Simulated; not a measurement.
**An interface of ZrB2 on BP**

Aim: for BP, relax bulk ZrB2, strain ZrB2 to the base's plane, then build the interface, and read its line-up and energy.

Method: DFT r2SCAN, scalar-relativistic, plane waves, PAW.

2 further runs of the same task are left out: 2 set aside as unsound or not needed. Runs told in other sessions of the task aren't counted.

**What was measured.**

“Chemical Bonding in Epitaxial ZrB2 Studied by X-ray Spectroscopy”, 2018, arxiv:1801.08663 reports, for a ceramic of ZrB2: lattice constant a 3.167 Å; lattice constant c 3.531 Å.

How close the calculation comes is told below.

### 1 The system as given

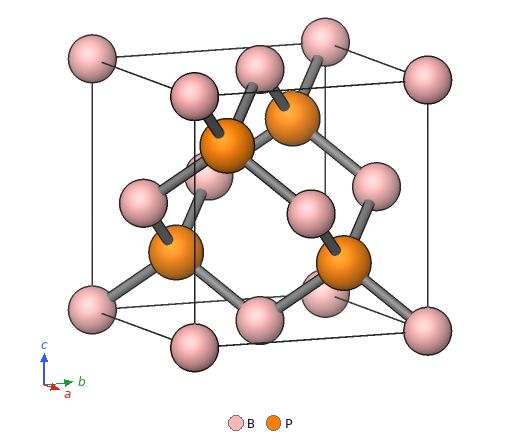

The starting structure, seen slightly off an axis (boron pink, phosphorus orange). Atoms on the faces are drawn again on the opposite ones. The cell drawn here is the conventional one.

Structure file:

```
B P
1.0
     0.00000    2.26827    2.26827
     2.26827    0.00000    2.26827
     2.26827    2.26827    0.00000
B P
1 1
Cartesian
  0.0000 0.0000 0.0000
  3.4024 3.4024 3.4024
```

This cell was relaxed beforehand with the same method: volume 11.67 Å³/atom, gap on the mesh 1.41 eV.

### 2 The film's bulk: ZrB2

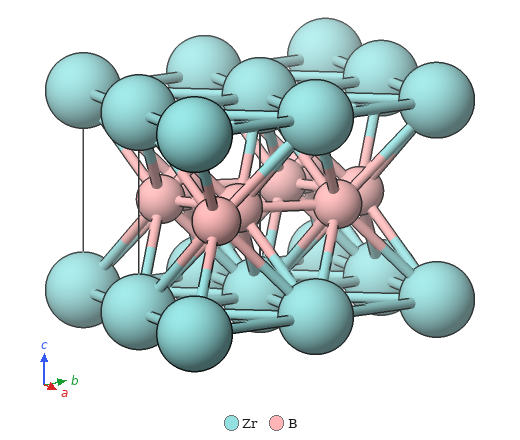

Bulk ZrB2 as given (zirconium light teal, boron pink).

### 3 Probe: one point at the start (ZrB2)

Contents of input.yaml:

```yaml
crystal:
  lattice:
    - [3.1649998255, 0.0, 0.0]
    - [-1.5824999128, 2.7409702519, 0.0]
    - [0.0, 0.0, 3.52]
  atoms:
    - { symbol: Zr, position: [0.0, 0.0, 0.0] }
    - { symbol: B, position: [0.3333333333, 0.6666666667, 0.5] }
    - { symbol: B, position: [0.6666666667, 0.3333333333, 0.5] }
basis:
  ecutwfc: 500
kpoints:
  mp_grid: { grid: [6, 6, 6] }
hamiltonian:
  xc: r2scan
scf:
  occupations: { method: gaussian, width: 0.1 }
output:
  forces: true
  stress: true
  eigenvalues: true
```

Launch:

```
> dft run input.yaml --threads 4 --pin off --max-ram 10240MiB --backend cpu --events-out ev --progress --plain --runs-dir out
```

The program printed, cut to the lines that bear on the results:

```text
Warning: RAYON_NUM_THREADS=4 ignored (pool sized by the plan → 4); use --threads N
[...]
Pseudopotentials: kind: paw
Pseudopotential: Zr, paw, valence charge 12, recommended cutoff 500 eV (meta_gga), Zr.paw
Pseudopotential: B, paw, valence charge 3, recommended cutoff 500 eV (meta_gga), B.paw
Functional definition: r2SCAN
[...]
Crystal: 3 atoms, lattice volume = 30.537 Å³
Basis set: ecut = 500 eV, 781 PW (Γ), exchange–correlation on 96×96×108 points (64 copies of the dense FFT grid, shifted against one another)
Bands: 13, of which v1, the nominal top of the filled ones, is band 9 counted from 1 (8 counted from 0)
Symmetry: 24 space group operations
Space group: P6/mmm (ITA 191), of the structure as read, at distance tolerance 3.1e-5 Å
[...]
SCF converged after 6 iterations
Free energy (F): -4511.276397 eV
[...]
E sigma→0 (E₀):  -4511.274324 eV
Entropy (-TS):   -0.004146 eV (-1.382 meV/atom)
Fermi energy:    15.636659 eV
[...]
--- Forces (eV/Å), atoms counted from 1 ---
  atom   1  Zr     0.00000000    -0.00000000     0.00000000
  atom   2  B     -0.00000000    -0.00000000     0.00000000
  atom   3  B      0.00000000     0.00000000     0.00000000
[...]
--- Stress (GPa, compression-positive) ---
        2.387270       0.000000       0.000000
        0.000000       2.387270       0.000000
        0.000000       0.000000       3.264581
  P = ⅓ Tr σ = 2.6797 GPa (26.797 kbar)
--- Band table (eV; the first three rows and the last of 28) ---
  k-point 0: bands = ["-34.3478", "-11.8595", "-11.2567", "-11.2567", "2.3493", "13.2085", "13.2085", "13.3438", "13.4418", "19.6599", "19.6599", "20.5201", "20.5201"]
[...]
```

Run time: 0.69 s. Hardware: 4 threads of Arm Neoverse V2, shared host; peak memory 0.36 GiB.

Read-out: pressure 2.7 GPa, largest force 0.00 eV/Å, gap on this mesh none (metal). By this gap the next run takes a mesh of 18×18×12.

### 4 Relaxing cell and atoms (ZrB2)

Edit input.yaml of step 3 so:

```diff
@@ -12,3 +12,3 @@
 kpoints:
-  mp_grid: { grid: [6, 6, 6] }
+  mp_grid: { grid: [18, 18, 12] }
 hamiltonian:
@@ -21 +21,6 @@
   eigenvalues: true
+relax:
+  adjacent_minimum: "off"
+  f_tol: 0.005
+  max_steps: 80
+  cell: { stress_tol: 0.05 }
```

Launch:

```
> dft run input.yaml --threads 4 --pin off --max-ram 10240MiB --backend cpu --events-out ev --progress --plain --runs-dir out
```

The program printed:

```text
Warning: RAYON_NUM_THREADS=4 ignored (pool sized by the plan → 4); use --threads N
Engine: dft, aarch64-unknown-linux-gnu
[... 4 set-up lines as earlier in the session ...]
  parameter k0 = 0.174
  parameter k1 = 0.065
  parameter a1 = 4.9479
  exchange = r2scan_x(k0 = k0, k1 = k1, a1 = a1)
  correlation = r2scan_c
Crystal: 3 atoms, lattice volume = 30.537 Å³
Basis set: ecut = 500 eV, 781 PW (Γ), exchange–correlation on 96×96×108 points (64 copies of the dense FFT grid, shifted against one another)
Bands: 13, of which v1, the nominal top of the filled ones, is band 9 counted from 1 (8 counted from 0)
[... 2 set-up lines as earlier in the session ...]
k-points: 259 of 3888
Non-local potential: Zr, projectors of the file, l = 0: 3, l = 1: 2, l = 2: 2, l = 3: 2
Non-local potential: B, projectors of the file, l = 0: 2, l = 1: 2, l = 2: 1
PAW form: soft (Blöchl's): semilocal exchange-correlation on the pseudo side does not see the compensation charge
PAW frozen core: Zr, regenerated for the run's functional (the file was generated under x = pbe(κ = 0.804, μ = 0.2195149727645171), c = pbe(β = 0.06672455060314922))
PAW frozen core: B, regenerated for the run's functional (the file was generated under x = pbe(κ = 0.804, μ = 0.2195149727645171), c = pbe(β = 0.06672455060314922))
PAW one-centre angular grid: Zr, 590 points (default); XC on 160 Gauss nodes
PAW one-centre angular grid: B, 302 points (default); XC on 160 Gauss nodes
Initial density: superposition of atomic densities (neutral atoms: chi_scale 0, normalization atom), corrected by the library's trained network
Initial wavefunctions: pseudopotential atomic-orbital guess
Functional: x = r2scan, c = r2scan; τ floored in thin density (d = 2e-4 eV/Å³)
SCF iter   1: F=—  HF=-4511.252442 eV  |F-HF|=—  |Δ(HF+E_count)|=         —  Δρ=6.20e-3  dr2=6.74e-3  dr2_τ=2.42e-1  ethr=1.77e-3  ⟨swp⟩=5.2  Hψ=18170  notcnv=0
preconditioner: auto → none  [metal: Δε(μ)=0.092 eV  Ē_g=9.497 eV  σ=0.100 eV  W_gap=0.42  n_scr=8 (ndim 8)  ℏωp=21.2 eV  f_vac=0.000  D(μ)=0.22/eV (n_scr^D=0)  sad-step TF]
SCF iter   2: F=—  HF=-4511.329824 eV  |F-HF|=—  |Δ(HF+E_count)|=   7.74e-2  Δρ=4.51e-3  dr2=3.62e-3  dr2_τ=1.11e-4  ethr=3.75e-5  ⟨swp⟩=2.0  Hψ=8804  notcnv=0  defer=2
SCF iter   3: F=—  HF=-4511.330678 eV  |F-HF|=—  |Δ(HF+E_count)|=   8.54e-4  Δρ=1.55e-3  dr2=1.65e-3  dr2_τ=1.15e-4  ethr=2.01e-5  ⟨swp⟩=2.0  Hψ=5976  notcnv=0  defer=2
SCF iter   4: F=—  HF=-4511.330373 eV  |F-HF|=—  |Δ(HF+E_count)|=   3.06e-4  Δρ=2.92e-4  dr2=2.49e-5  dr2_τ=8.60e-6  ethr=9.15e-6  ⟨swp⟩=2.0  Hψ=4646  notcnv=0  defer=2
SCF iter   5: F=—  HF=-4511.330389 eV  |F-HF|=—  |Δ(HF+E_count)|=   1.69e-5  Δρ=1.25e-4  dr2=4.36e-6  dr2_τ=2.59e-7  ethr=1.38e-7  ⟨swp⟩=2.3  Hψ=5136  notcnv=0  defer=2
SCF iter   6: F=-4511.330393 eV  HF=-4511.330393 eV  |F-HF|=1.04e-7  |Δ(HF+E_count)|=   3.22e-6  Δρ=1.82e-5  dr2=7.82e-8  dr2_τ=7.97e-9  ethr=5.56e-10  ⟨swp⟩=4.0  Hψ=15962  notcnv=0
SCF 1 converged in 6 iterations: F = -4511.330393 eV  dr2 = 7.82e-8
relax step   1: F+E_penalty+E_count = -4511.33039278 eV  Δ(F+E_penalty+E_count) = +0.000e0 eV  max|allowed force component| = 1.604e-16 eV/Å  Δτ_max = 0.0000 Å  P = +2.441 GPa  Ω = 30.537 Å³  (6 SCF iters, dr2 threshold 1.00e-7 eV, accepted)
Crystal: 3 atoms, lattice volume = 31.087 Å³
Initial density: handed on by an earlier stage of this run
Initial wavefunctions: those handed on with the density
iter 1 solved again at ethr=4.74e-6 eV; its pass at ethr=3.10e-3 eV (dr2=8.53e-4 eV) is discarded
SCF iter   1: F=—  HF=-4511.323262 eV  |F-HF|=—  |Δ(HF+E_count)|=         —  Δρ=1.52e-3  dr2=9.03e-4  dr2_τ=5.68e-3  ethr=4.74e-6  ⟨swp⟩=1.4  Hψ=23703  notcnv=0
preconditioner: auto → none  [metal: Δε(μ)=0.075 eV  Ē_g=9.311 eV  σ=0.100 eV  W_gap=0.39  n_scr=8 (ndim 8)  ℏωp=21.1 eV  f_vac=0.000  D(μ)=0.23/eV (n_scr^D=0)]
SCF iter   2: F=—  HF=-4511.330903 eV  |F-HF|=—  |Δ(HF+E_count)|=   7.64e-3  Δρ=5.98e-4  dr2=5.50e-5  dr2_τ=1.44e-5  ethr=4.74e-6  ⟨swp⟩=2.0  Hψ=5698  notcnv=0
SCF iter   3: F=—  HF=-4511.330933 eV  |F-HF|=—  |Δ(HF+E_count)|=   3.00e-5  Δρ=2.59e-4  dr2=1.03e-5  dr2_τ=1.34e-6  ethr=3.06e-7  ⟨swp⟩=3.0  Hψ=5722  notcnv=0
SCF iter   4: F=—  HF=-4511.330940 eV  |F-HF|=—  |Δ(HF+E_count)|=   6.35e-6  Δρ=5.46e-5  dr2=1.51e-6  dr2_τ=1.71e-7  ethr=5.70e-8  ⟨swp⟩=2.0  Hψ=4667  notcnv=0
SCF iter   5: F=-4511.330939 eV  HF=-4511.330939 eV  |F-HF|=9.62e-9  |Δ(HF+E_count)|=   3.37e-7  Δρ=1.79e-5  dr2=5.37e-8  dr2_τ=6.53e-9  ethr=1.67e-9  ⟨swp⟩=6.0  Hψ=16687  notcnv=0
SCF 2 converged in 5 iterations: F = -4511.330939 eV  dr2 = 5.37e-8
relax step   2: F+E_penalty+E_count = -4511.33093933 eV  Δ(F+E_penalty+E_count) = -5.465e-4 eV  max|allowed force component| = 7.401e-17 eV/Å  Δτ_max = 0.0000 Å  P = -1.668 GPa  Ω = 31.087 Å³  energy of the carried Pulay correction = -3.304e-4 eV  (5 SCF iters, dr2 threshold 3.00e-7 eV, accepted)
Crystal: 3 atoms, lattice volume = 30.862 Å³
Basis set: ecut = 500 eV, 787 PW (Γ), exchange–correlation on 96×96×108 points (64 copies of the dense FFT grid, shifted against one another)
iter 1 solved again at ethr=1.14e-6 eV; its pass at ethr=3.10e-3 eV (dr2=2.04e-4 eV) is discarded
SCF iter   1: F=—  HF=-4511.332406 eV  |F-HF|=—  |Δ(HF+E_count)|=         —  Δρ=7.34e-4  dr2=1.76e-4  dr2_τ=1.13e-3  ethr=1.14e-6  ⟨swp⟩=2.0  Hψ=23219  notcnv=0
preconditioner: auto → none  [metal: Δε(μ)=0.064 eV  Ē_g=9.387 eV  σ=0.100 eV  W_gap=0.32  n_scr=8 (ndim 8)  ℏωp=21.1 eV  f_vac=0.000  D(μ)=0.23/eV (n_scr^D=0)]
SCF iter   2: F=—  HF=-4511.333905 eV  |F-HF|=—  |Δ(HF+E_count)|=   1.50e-3  Δρ=2.78e-4  dr2=1.18e-5  dr2_τ=2.28e-6  ethr=9.77e-7  ⟨swp⟩=2.0  Hψ=5699  notcnv=0
SCF iter   3: F=—  HF=-4511.333912 eV  |F-HF|=—  |Δ(HF+E_count)|=   6.41e-6  Δρ=1.04e-4  dr2=1.34e-6  dr2_τ=1.28e-7  ethr=6.54e-8  ⟨swp⟩=2.0  Hψ=5696  notcnv=0
SCF iter   4: F=-4511.333913 eV  HF=-4511.333913 eV  |F-HF|=4.11e-8  |Δ(HF+E_count)|=   9.36e-7  Δρ=1.48e-5  dr2=8.10e-8  dr2_τ=5.73e-9  ethr=1.67e-9  ⟨swp⟩=5.8  Hψ=16621  notcnv=0
SCF 3 converged in 4 iterations: F = -4511.333913 eV  dr2 = 8.10e-8
relax step   3: F+E_penalty+E_count = -4511.33391260 eV  Δ(F+E_penalty+E_count) = -2.973e-3 eV  max|allowed force component| = 3.824e-16 eV/Å  Δτ_max = 0.0000 Å  P = -0.069 GPa  Ω = 30.862 Å³  energy of the carried Pulay correction = -1.948e-4 eV  (4 SCF iters, dr2 threshold 3.00e-7 eV, accepted)
Crystal: 3 atoms, lattice volume = 30.853 Å³
iter 1 solved again at ethr=3.40e-9 eV; its pass at ethr=3.10e-3 eV (dr2=6.12e-7 eV) is discarded
SCF iter   1: F=—  HF=-4511.333918 eV  |F-HF|=—  |Δ(HF+E_count)|=         —  Δρ=3.14e-5  dr2=5.30e-7  dr2_τ=8.74e-7  ethr=3.40e-9  ⟨swp⟩=2.1  Hψ=22116  notcnv=0
preconditioner: auto → none  [metal: Δε(μ)=0.073 eV  Ē_g=9.387 eV  σ=0.100 eV  W_gap=0.37  n_scr=8 (ndim 8)  ℏωp=21.1 eV  f_vac=0.000  D(μ)=0.23/eV (n_scr^D=0)]
SCF iter   2: F=—  HF=-4511.333920 eV  |F-HF|=—  |Δ(HF+E_count)|=   1.55e-6  Δρ=1.29e-5  dr2=3.91e-8  dr2_τ=1.50e-8  ethr=2.94e-9  ⟨swp⟩=2.0  Hψ=5700  notcnv=0
SCF iter   3: F=-4511.333920 eV  HF=-4511.333920 eV  |F-HF|=4.91e-9  |Δ(HF+E_count)|=   5.50e-9  Δρ=7.30e-6  dr2=8.82e-9  dr2_τ=1.02e-9  ethr=9.23e-11  ⟨swp⟩=4.4  Hψ=10567  notcnv=0
SCF 4 converged in 3 iterations: F = -4511.333920 eV  dr2 = 8.82e-9
relax step   4: F+E_penalty+E_count = -4511.33391956 eV  Δ(F+E_penalty+E_count) = -6.966e-6 eV  max|allowed force component| = 3.022e-16 eV/Å  Δτ_max = 0.0000 Å  P = -0.004 GPa  Ω = 30.853 Å³  energy of the carried Pulay correction = -1.898e-4 eV  (3 SCF iters, dr2 threshold 1.66e-8 eV, accepted)
Initial wavefunctions: pseudopotential atomic-orbital guess (no wavefunctions were taken with the density)
iter 1 solved again at ethr=3.43e-8 eV; its pass at ethr=3.10e-3 eV (dr2=6.18e-6 eV) is discarded
SCF iter   1: F=—  HF=-4511.334113 eV  |F-HF|=—  |Δ(HF+E_count)|=         —  Δρ=3.83e-5  dr2=4.88e-8  dr2_τ=4.15e-7  ethr=3.43e-8  ⟨swp⟩=3.2  Hψ=27553  notcnv=0
preconditioner: auto → none  [metal: Δε(μ)=0.073 eV  Ē_g=9.386 eV  σ=0.100 eV  W_gap=0.37  n_scr=8 (ndim 8)  ℏωp=21.1 eV  f_vac=0.000  D(μ)=0.23/eV (n_scr^D=0)]
SCF iter   2: F=—  HF=-4511.334114 eV  |F-HF|=—  |Δ(HF+E_count)|=   7.85e-7  Δρ=1.93e-5  dr2=1.17e-8  dr2_τ=1.99e-8  ethr=2.71e-10  ⟨swp⟩=2.1  Hψ=5642  notcnv=0
SCF iter   3: F=—  HF=-4511.334114 eV  |F-HF|=—  |Δ(HF+E_count)|=   1.53e-7  Δρ=1.24e-6  dr2=5.27e-10  dr2_τ=6.75e-11  ethr=6.48e-11  ⟨swp⟩=2.0  Hψ=5257  notcnv=0
SCF iter   4: F=—  HF=-4511.334114 eV  |F-HF|=—  |Δ(HF+E_count)|=  2.50e-10  Δρ=4.79e-7  dr2=8.89e-11  dr2_τ=1.29e-11  ethr=2.93e-12  ⟨swp⟩=2.1  Hψ=5682  notcnv=0
SCF iter   5: F=-4511.334114 eV  HF=-4511.334114 eV  |F-HF|=5.46e-12  |Δ(HF+E_count)|=  1.46e-11  Δρ=1.40e-7  dr2=2.21e-12  dr2_τ=8.05e-13  ethr=1.00e-12  ⟨swp⟩=5.8  Hψ=14321  notcnv=0
SCF 5 converged in 5 iterations: F = -4511.334114 eV  dr2 = 2.21e-12
relax step   5: F+E_penalty+E_count = -4511.33411414 eV  Δ(F+E_penalty+E_count) = -1.946e-4 eV  max|allowed force component| = 2.837e-16 eV/Å  Δτ_max = 0.0000 Å  P = -0.001 GPa  Ω = 30.853 Å³  stress off target by 6.16e-3 GPa  SCF on the basis re-selected at this cell (its energy is not comparable with the rows above)  (5 SCF iters)
basis re-selected at this cell: Δ(F+E_penalty+E_count) = -1.946e-4 eV, ΔP = +0.003 GPa vs the last step (what re-selecting the basis moved, of the pressure what is left beyond the Pulay correction that the steps carried, after the strain that the cell walked since its last selection, with what the two solves' SCF thresholds leave and, on support functions, any second-order correction that the steps lacked; it is no measure of the basis error at this ecutwfc). This SCF's stress stands 6.16e-3 GPa from its target on what of the cell is left free (relax.cell.stress_tol is 5.00e-2 GPa) and its largest allowed force component is 2.84e-16 eV/Å (relax.f_tol is 5.00e-3 eV/Å): within both
SCF converged after 5 iterations
Free energy (F): -4511.334114 eV
Harris-Foulkes:  -4511.334114 eV  (|F-HF|=5.46e-12)
Internal energy: -4511.332958 eV  (E = F + TS)
E sigma→0 (E₀):  -4511.333536 eV
Entropy (-TS):   -0.001156 eV (-0.385 meV/atom)
Fermi energy:    15.919991 eV
--- Per-component energies (eV) ---
  E_band       = -38.060992
  E_kinetic    = 433.845281
  E_local      = -555.714512  (includes V_loc(G=0)·N_el)
  E_nonlocal   = 99.645507
  E_hartree    = 175.531924
  E_xc         = -221.115640
  E_vxc        = -297.142040  (∫ρ·V_xc dr)
  E_paw        = -3130.720134  (= ΣΔE_a)
  E_vpaw       = -86.055629  (= ΣTr[D̂ρ^β])
  E_aug_tail   = 0.000005  (compensation charges beyond the density's cutoff)
  E_vtau       = 16.296558  (kinetic-family band-sum trace: ∫τ·v_τ [+ j·A + Jᵃ·Aᵃ] dr)
  E_ewald      = -1312.603763
  E_core_change = -0.201626  (= ΣΔE_core)
  E_smearing   = -0.001156  (= −TS)
  E_closure    = -0.000000  (closes the sum)
  Σ components = -4511.334114   (vs F -4511.334114, Δ=0.00e0)
--- Forces (eV/Å), atoms counted from 1 ---
  atom   1  Zr    -0.00000000    -0.00000000     0.00000000
  atom   2  B     -0.00000000    -0.00000000     0.00000000
  atom   3  B      0.00000000     0.00000000     0.00000000
  max |Σ_I F_I| component: 9.25e-17 eV/Å
--- Stress (GPa, compression-positive) ---
       -0.004014       0.000000      -0.000000
        0.000000      -0.004014      -0.000000
       -0.000000      -0.000000       0.006162
  P = ⅓ Tr σ = -0.0006 GPa (-0.006 kbar)
--- Band table (eV; the first three rows and the last of 259) ---
  k-point 0: bands = ["-34.5704", "-12.0652", "-11.4842", "-11.4842", "2.2243", "13.1186", "13.1186", "13.1737", "13.2007", "19.4484", "19.4484", "20.2203", "20.2203"]
  k-point 1: bands = ["-34.5691", "-12.0909", "-11.4824", "-11.4824", "2.3291", "12.2270", "13.1863", "13.1863", "14.1156", "18.8791", "18.8791", "19.9966", "19.9966"]
  k-point 2: bands = ["-34.5656", "-12.1604", "-11.4777", "-11.4777", "2.6288", "11.2436", "13.3868", "13.3868", "15.0255", "18.0154", "18.0154", "19.4049", "19.4049"]
  k-point 258: bands = ["-34.4114", "-12.1329", "-12.1177", "-12.1177", "6.4749", "6.4749", "10.5611", "12.9474", "12.9474", "20.1033", "22.0685", "22.0685", "22.6629"]
--- Relaxed structure (4 steps of the walk, 4 accepted, 1 SCFs on fresh bases) ---
  F+E_penalty+E_count = -4511.33411414 eV   max|allowed force component| = 2.837e-16 eV/Å   (the final SCF, on the basis selected at the relaxed cell)
  cell:  # Å, volume = 30.8532 Å³
    - [3.167354424228556, 2.8889046173394713e-11, 0.0]
    - [-1.5836772121392966, 2.7430093941565192, 0.0]
    - [0.0, 0.0, 3.5512076304850333]
  atoms:
    - { symbol: Zr, position: [-6.663869728017655e-35, -9.271014757507265e-35, 0.0] }
    - { symbol: B, position: [0.3333333333333333, 0.6666666666666666, 0.49999999999999994] }
    - { symbol: B, position: [0.6666666666666665, 0.3333333333333333, 0.49999999999999994] }
```

It took 14 s on 4 threads of Arm Neoverse V2, shared host; peak memory 0.51 GiB.

Relaxation path:

```
step  energy from step 1 (eV/cell)  largest force component (eV/Å)  pressure (GPa)  volume (Å³)
   1                        0.0000                          0.0000            2.44        30.54
   2                       -0.0005                          0.0000           -1.67        31.09
   3                       -0.0035                          0.0000           -0.07        30.86
   4                       -0.0035                          0.0000            0.00        30.85
   5                       -0.0037                          0.0000            0.00        30.85
```

Step 1 is the start. Step 5 repeats the geometry before it on a plane-wave basis chosen anew for that cell, so its energy need not be comparable with the rows above.

|  | before | after | change |
| --- | --- | --- | --- |
| a (Å) | 3.165 | 3.167 | +0.1 % |
| b (Å) | 3.165 | 3.167 | +0.1 % |
| c (Å) | 3.520 | 3.551 | +0.9 % |
| volume (Å³/atom) | 10.18 | 10.28 | +1.0 % |
| shortest distance (Å) | 1.827 | 1.829 | +0.1 % |
| space group (0.01 Å) | P6/mmm | P6/mmm | same |

The run keeps the 24 symmetry operations of the start, so it could not have lowered the symmetry.

### 5 Changing settings: mp_grid.shift [0.5, 0.5, 0.5], hubbard.sites [{species: Zr, l: d, u_eff: 5.0}], hubbard.double_counting amf

Contents of input.yaml:

```yaml
crystal:
  lattice:
    - [3.1673544242, 0.0, 0.0]
    - [-1.5836772121, 2.7430093942, 0.0]
    - [0.0, 0.0, 3.5512076305]
  atoms:
    - { symbol: Zr, position: [0.0, 0.0, 0.0] }
    - { symbol: B, position: [0.3333333333, 0.6666666667, 0.5] }
    - { symbol: B, position: [0.6666666667, 0.3333333333, 0.5] }
basis:
  ecutwfc: 500
kpoints:
  mp_grid: { grid: [18, 18, 12], shift: [0.5, 0.5, 0.5] }
hamiltonian:
  xc: r2scan
  hubbard: { sites: [{ species: Zr, l: d, u_eff: 5.0 }], double_counting: amf }
scf:
  occupations: { method: gaussian, width: 0.1 }
output:
  forces: true
  eigenvalues: true
  stress: true
```

Launch:

```
> dft run input.yaml --threads 4 --pin off --max-ram 10240MiB --backend cpu --events-out ev --progress --plain --runs-dir out
```

The program printed, cut to the lines that bear on the results:

```text
Warning: crystal.symmetry: narrowed to the stabiliser of the k-point mesh — unitary ops 24 → 8; excluded 16 operations that carry a point of the 18×18×12 mesh (shift [0.5, 0.5, 0.5]) off the mesh (the run samples exactly the mesh kpoints.mp_grid names, as under crystal.symmetry.detect: [...]
Warning: RAYON_NUM_THREADS=4 ignored (pool sized by the plan → 4); use --threads N
[...]
--- Forces (eV/Å), atoms counted from 1 ---
  atom   1  Zr     0.00000000    -0.00000000     0.00000000
  atom   2  B      0.01313149    -0.00758147     0.00000000
  atom   3  B     -0.01313149     0.00758147     0.00000000
[...]
--- Stress (GPa, compression-positive) ---
       -0.439698       0.007110       0.000000
        0.007110      -0.431489       0.000000
        0.000000       0.000000       1.171669
  P = ⅓ Tr σ = 0.1002 GPa (1.002 kbar)
--- Band table (eV; the first three rows and the last of 540) ---
  k-point 0: bands = ["-34.5663", "-12.0896", "-11.4968", "-11.4754", "2.2996", "12.7703", "12.9112", "13.0720", "13.7344", "19.2348", "19.3303", "19.8709", "19.9804"]
[...]
Occupation matrices written to <dir>
```

Wall time 9.3 s (4 threads of Arm Neoverse V2, shared host); peak memory 0.8 GiB.

| run | ending | energy change | pressure (GPa) | gap (eV) | force (eV/Å) | cycles | time |
| --- | --- | --- | --- | --- | --- | --- | --- |
| step 4 | converged | 0 | 0.0 | 0.00 | 0.00 | - | 14 s |
| variant | converged | -4.6 meV/atom (Hubbard term changed: no physical gain or loss) | 0.1 | 0.00 | 0.02 | 8 | 9.3 s |

Changing the k-point mesh, Hubbard U and double counting of the Hubbard term moves the energy by -4.6 meV/atom. The U term adds an energy of its own, so the shift says nothing about which run is better.

### 6 Band edges and mean potential of the bulk

Contents of input.yaml:

```yaml
crystal:
  lattice:
    - [0.0, 2.2682668102, 2.2682668102]
    - [2.2682668102, 0.0, 2.2682668102]
    - [2.2682668102, 2.2682668102, 0.0]
  atoms:
    - { symbol: B, position: [0.0, 0.0, 0.0] }
    - { symbol: P, position: [0.75, 0.75, 0.75] }
basis:
  ecutwfc: 500
kpoints:
  mp_grid: { grid: [10, 10, 10] }
  band_path: { path: [VBM, CBM], npoints: 2 }
hamiltonian:
  xc: r2scan
scf:
  occupations: { method: gaussian, width: 0.02 }
output:
  forces: true
  stress: true
  eigenvalues: true
  write_density: true
  write_potential: true
  elf: true
  volumetric_format: npy
```

Launch:

```
> dft run input.yaml --threads 4 --pin off --max-ram 10240MiB --backend cpu --events-out ev --progress --plain --runs-dir out
```

The program printed, cut to the lines that bear on the results:

```text
[...]
SCF converged after 6 iterations
Free energy (F): -916.687138 eV
[...]
E sigma→0 (E₀):  -916.687138 eV
Fermi energy:    9.955059 eV
[...]
--- Forces (eV/Å), atoms counted from 1 ---
  atom   1  B     -0.00000000     0.00000000    -0.00000000
  atom   2  P      0.00000000     0.00000000     0.00000000
[...]
--- Stress (GPa, compression-positive) ---
       -0.000037       0.000000      -0.000000
       -0.000000      -0.000037       0.000000
       -0.000000       0.000000      -0.000037
  P = ⅓ Tr σ = -0.0000 GPa (-0.000 kbar)
--- Band table (eV; the first three rows and the last of 47) ---
  k-point 0: bands = ["-7.0381", "9.2476", "9.2476", "9.2476", "12.8493", "12.8493", "12.8493", "17.2430"]
[...]
```

Wall time 1.8 s (4 threads of Arm Neoverse V2, shared host); peak memory 0.34 GiB.

(Continued in part 2 of 4.)
